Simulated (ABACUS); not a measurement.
# Band-structure run, with input and output: Nb (part 1 of 2)

Nb (Im-3m, 1 atom in the cell), computed with Kohn-Sham DFT of a periodic cell, PBE, spin-orbit coupling, PseudoDojo NC FR 0.4 PBE standard, no spin polarisation (ABACUS 3.10.1).

The structure derives from an entry of the Crystallography Open Database. It belongs to a series of runs on one base structure; here: bands on the converged density.

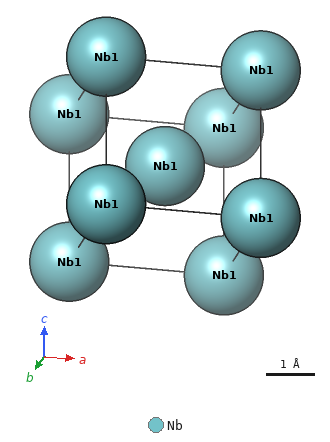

The input geometry (spheres-only view of the cell 2 times as large as that of the calculation, set on its symmetry axes, seen at an oblique angle; atoms are numbered from 1 in the order of the input).

### The input
```
INPUT_PARAMETERS
suffix              Nb
calculation         nscf
basis_type          lcao
pseudo_dir          ./
orbital_dir         ./
symmetry            -1
dft_functional      pbe
ecutwfc             100.0
pseudo_rcut         10
nspin               4
nbands              34
ks_solver           genelpa
smearing_method     fd
smearing_sigma      0.00367493
scf_thr             1e-07
scf_nmax            100
mixing_type         broyden
mixing_beta         0.4
noncolin            0
lspinorb            1
init_chg            file
out_band            1
```

### File STRU
```
ATOMIC_SPECIES
Nb 92.9064 Nb.upf

NUMERICAL_ORBITAL
Nb_confined-atom_7au_3s2p2d1f.orb

LATTICE_CONSTANT
1.8897261246

LATTICE_VECTORS
-1.6639500000 1.6639500000 1.6639500000
1.6639500000 -1.6639500000 1.6639500000
1.6639500000 1.6639500000 -1.6639500000

ATOMIC_POSITIONS
Direct

Nb
0.0
1
0.0000000000 0.0000000000 0.0000000000 1 1 1
```

### File KPT
```
K_POINTS
8
Line
0.00000000 0.00000000 0.00000000 10 // G
0.50000000 -0.50000000 0.50000000 10 // H
0.00000000 0.00000000 0.50000000 10 // N
0.00000000 0.00000000 0.00000000 10 // G
0.25000000 0.25000000 0.25000000 10 // P
0.50000000 -0.50000000 0.50000000 1 // H
0.25000000 0.25000000 0.25000000 10 // P
0.00000000 0.00000000 0.50000000 1 // N
```

Run on 4 threads of Intel Xeon (Sapphire Rapids), 16 GiB of memory available, shared host.

Launch command:
```bash
OMP_NUM_THREADS=1 mpirun -np 4 abacus > log
```

### Output
```
ABACUS v3.10.1

               Atomic-orbital Based Ab-initio Computation at UStc

 ------------------------------------------------------------------------------------

 READING GENERAL INFORMATION
                           global_out_dir = OUT.Nb/
                           global_in_card = INPUT
                               pseudo_dir = ./
                              orbital_dir = ./
                                    DSIZE = 4
                                    GSIZE = 1

 READING UNITCELL INFORMATION
                                    ntype = 1
                  lattice constant (Bohr) = 1.88973
              lattice constant (Angstrom) = 1

 READING ATOM TYPE 1
                               atom label = Nb
                      L=0, number of zeta = 3
                      L=1, number of zeta = 2
                      L=2, number of zeta = 2
                      L=3, number of zeta = 1
             number of atom for this type = 1
               magnetization of element 1 = [ 0, 0, 0 ]

                        TOTAL ATOM NUMBER = 1
DIRECT COORDINATES
    atom                   x                   y                   z     mag                  vx                  vy                  vz
taud_Nb1            0.0000000000        0.0000000000        0.0000000000  0.0000        0.0000000000        0.0000000000        0.0000000000

                          Volume (Bohr^3) = 124.359
                             Volume (A^3) = 18.4281

 Lattice vectors: (Cartesian coordinate: in unit of a_0)
             -1.66395            +1.66395            +1.66395
             +1.66395            -1.66395            +1.66395
             +1.66395            +1.66395            -1.66395
 Reciprocal vectors: (Cartesian coordinate: in unit of 2 pi/a_0)
                   +0            +0.30049            +0.30049
             +0.30049                  +0            +0.30049
             +0.30049            +0.30049                  +0
 The esolver type has been set to : ksdft_lcao

                PAO radial cut off (Bohr) = 10

 Read in pseudopotential file is Nb.upf
                     pseudopotential type = NC
          exchange-correlation functional = PBE
                 nonlocal core correction = 1
                        valence electrons = 13
                                     lmax = 2
                           number of zeta = 6
                     number of projectors = 10
                           L of projector = 0
                           L of projector = 0
                           L of projector = 1
                           L of projector = 1
                           L of projector = 1
                           L of projector = 1
                           L of projector = 2
                           L of projector = 2
                           L of projector = 2
                           L of projector = 2
     initial pseudo atomic orbital number = 20

 SETUP THE ELECTRONS NUMBER
            electron number of element Nb = 13
      total electron number of element Nb = 13
            AUTOSET number of electrons:  = 13
                           occupied bands = 13
                                   NLOCAL = 52
                                   NBANDS = 34
                                   NBANDS = 34
                                   NLOCAL = 52

%%%%%%%%%%%%%%%%%%%%%%%%%%%%%%%%%%%%%%%%%%%%%%%%%%%%%%%%%%%%%%%%%%%%%%%%%%%%%%%%%%%%%%%%%%%%%%%%%%%%%%%%%%
 Warning: the number of valence electrons in pseudopotential > 5 for Nb: [Kr] 4d4 5s1
 Pseudopotentials with additional electrons can yield (more) accurate outcomes, but may be less efficient.
 If you're confident that your chosen pseudopotential is appropriate, you can safely ignore this warning.
%%%%%%%%%%%%%%%%%%%%%%%%%%%%%%%%%%%%%%%%%%%%%%%%%%%%%%%%%%%%%%%%%%%%%%%%%%%%%%%%%%%%%%%%%%%%%%%%%%%%%%%%%%

 SETUP THE PLANE WAVE BASIS
 energy cutoff for charge/potential (unit:Ry) = 400
            fft grid for charge/potential = [ 36, 36, 36 ]
                        fft grid division = [ 3, 3, 3 ]
        big fft grid for charge/potential = [ 12, 12, 12 ]
                                     nbxx = 432
                                     nrxx = 11664

 SETUP PLANE WAVES FOR CHARGE/POTENTIAL
                    number of plane waves = 16757
                         number of sticks = 889

 PARALLEL PW FOR CHARGE/POTENTIAL
     PROC   COLUMNS(POT)             PW
        1            222           4190
        2            223           4189
        3            222           4189
        4            222           4189
 --------------- sum -------------------
        4            889          16757
                            number of |g| = 184
                                  max |g| = 36.1176
                                  min |g| = 0

----------- Double Check Mixing Parameters Begin ------------
mixing_type: broyden
mixing_beta: 0.4
mixing_gg0: 1
mixing_gg0_min: 0.1
mixing_beta_mag: 1.6
mixing_gg0_mag: 0
mixing_ndim: 8
----------- Double Check Mixing Parameters End ------------

 SETUP K-POINTS
                                    nspin = 4
                                   nkstot = 62
K-POINTS DIRECT COORDINATES
 KPOINTS    DIRECT_X    DIRECT_Y    DIRECT_Z  WEIGHT
       1  0.00000000  0.00000000  0.00000000  1.0000
       2  0.05000000 -0.05000000  0.05000000  1.0000
       3  0.10000000 -0.10000000  0.10000000  1.0000
       4  0.15000000 -0.15000000  0.15000000  1.0000
       5  0.20000000 -0.20000000  0.20000000  1.0000
       6  0.25000000 -0.25000000  0.25000000  1.0000
       7  0.30000000 -0.30000000  0.30000000  1.0000
       8  0.35000000 -0.35000000  0.35000000  1.0000
       9  0.40000000 -0.40000000  0.40000000  1.0000
      10  0.45000000 -0.45000000  0.45000000  1.0000
      11  0.50000000 -0.50000000  0.50000000  1.0000
      12  0.45000000 -0.45000000  0.50000000  1.0000
      13  0.40000000 -0.40000000  0.50000000  1.0000
      14  0.35000000 -0.35000000  0.50000000  1.0000
      15  0.30000000 -0.30000000  0.50000000  1.0000
      16  0.25000000 -0.25000000  0.50000000  1.0000
      17  0.20000000 -0.20000000  0.50000000  1.0000
      18  0.15000000 -0.15000000  0.50000000  1.0000
      19  0.10000000 -0.10000000  0.50000000  1.0000
      20  0.05000000 -0.05000000  0.50000000  1.0000
      21  0.00000000  0.00000000  0.50000000  1.0000
      22  0.00000000  0.00000000  0.45000000  1.0000
      23  0.00000000  0.00000000  0.40000000  1.0000
      24  0.00000000  0.00000000  0.35000000  1.0000
      25  0.00000000  0.00000000  0.30000000  1.0000
      26  0.00000000  0.00000000  0.25000000  1.0000
      27  0.00000000  0.00000000  0.20000000  1.0000
      28  0.00000000  0.00000000  0.15000000  1.0000
      29  0.00000000  0.00000000  0.10000000  1.0000
      30  0.00000000  0.00000000  0.05000000  1.0000
[... 32 further k points ...]

           k-point number in this process = 62
       minimum distributed K point number = 62

[... K-POINTS CARTESIAN COORDINATES: 62 rows ...]

[... K-POINTS DIRECT COORDINATES: 62 rows ...]

 SETUP PLANE WAVES FOR WAVE FUNCTIONS
     energy cutoff for wavefunc (unit:Ry) = 100
              fft grid for wave functions = [ 36, 36, 36 ]
                    number of plane waves = 2779
                         number of sticks = 265

 PARALLEL PW FOR WAVE FUNCTIONS
     PROC   COLUMNS(POT)             PW
        1             66            694
        2             66            694
        3             66            694
        4             67            697
 --------------- sum -------------------
        4            265           2779

 SET NONLOCAL PSEUDOPOTENTIAL PROJECTORS
 max number of nonlocal projetors among all species is 10

 -------------------------------------------
 NONSELF-CONSISTENT
 -------------------------------------------

 SETUP SEARCHING RADIUS FOR PROGRAM TO SEARCH ADJACENT ATOMS
                  longest orb rcut (Bohr) = 7
   longest nonlocal projector rcut (Bohr) = 1.54
                     search radius (Bohr) = 17.1
              searching radius is (Bohr)) = 17.1
         searching radius unit is (Bohr)) = 1.89
                         PeriodicBoundary = 1
                        Radius(unit:lat0) = 9.04
                                   glayer = [ 5, 5, 5 ]
                             glayer_minus = [ 4, 4, 4 ]

Find the coordinate range of the input atom(unit:lat0).
                                  min_tau = [ -20, -20, -20 ]
                                  max_tau = [ 20, 20, 20 ]
                                BoxNumber = [ 9, 9, 9 ]

 SETUP EXTENDED REAL SPACE GRID FOR GRID INTEGRATION
                          real space grid = [ 36, 36, 36 ]
                 big cell numbers in grid = [ 12, 12, 12 ]
             meshcell numbers in big cell = [ 3, 3, 3 ]
                        extended fft grid = [ 19, 19, 19 ]
                dimension of extened grid = [ 51, 51, 51 ]
                            UnitCellTotal = 125
              Atom number in sub-FFT-grid = 1
    Local orbitals number in sub-FFT-grid = 52
                                ParaV.nnr = 60164
                                 init_chg = file
 try to read charge from file
 Read in the charge density: OUT.Nb//Nb-CHARGE-DENSITY.restart

 LCAO ALGORITHM --------------- ION=   1  ELEC=   1--------------------------------
[... levels at 62 k points of this process ...]

total magnetism (Bohr mag/cell)	2.57065e-14	1.05406e-13	-2.51772e-15
       absolute magnetism (Bohr mag/cell) = 1.58485e-13

 Density error is 0.00000000000
----------------------------------------------------------
     Energy           Rydberg                 eV
```
